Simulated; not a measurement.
# Relaxation around P on the O site in SrO

P on the O site in SrO, a crystal with space group Fm3̄m: neutral, in a supercell of 54 atoms whose total spin moment was set to 1 μB. The atoms were relaxed with r²SCAN.

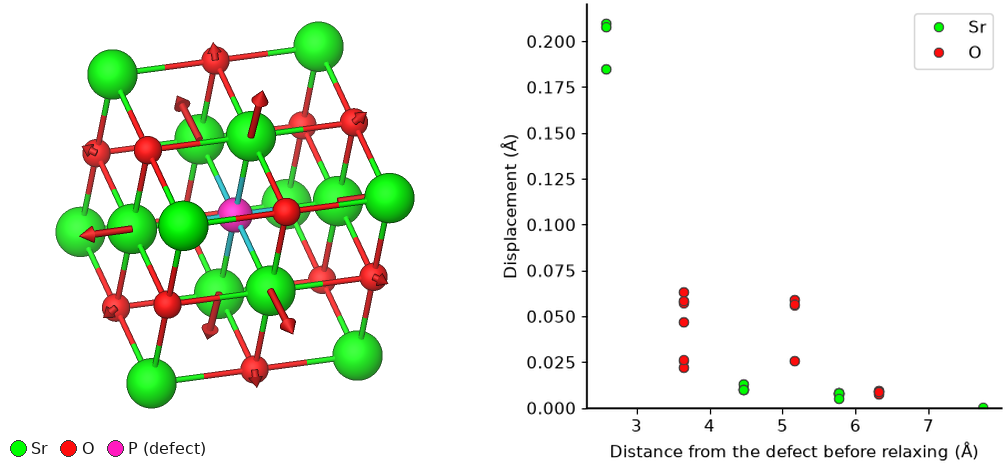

Left: the surroundings of the defect before relaxing, with arrows 7 times as long as the displacements. Right: how far each other atom moves.

The nearest neighbours of the P atom are six Sr. Their distance from it grows from 2.58 to 2.78 Å on average. The largest displacement of another atom is 0.21 Å; beyond 5.5 Å, half the shortest distance between a defect and its periodic image, no atom moves by more than 0.01 Å.

Measured cost: 15 min on 4 threads of Intel Xeon Platinum 8175M at 2.50GHz (Skylake/Cascade Lake), shared host (relaxation of atoms, r2SCAN, spin-polarised, Sr27PO26, 54 atoms, k-mesh 1×1×1, cutoff 500 eV).
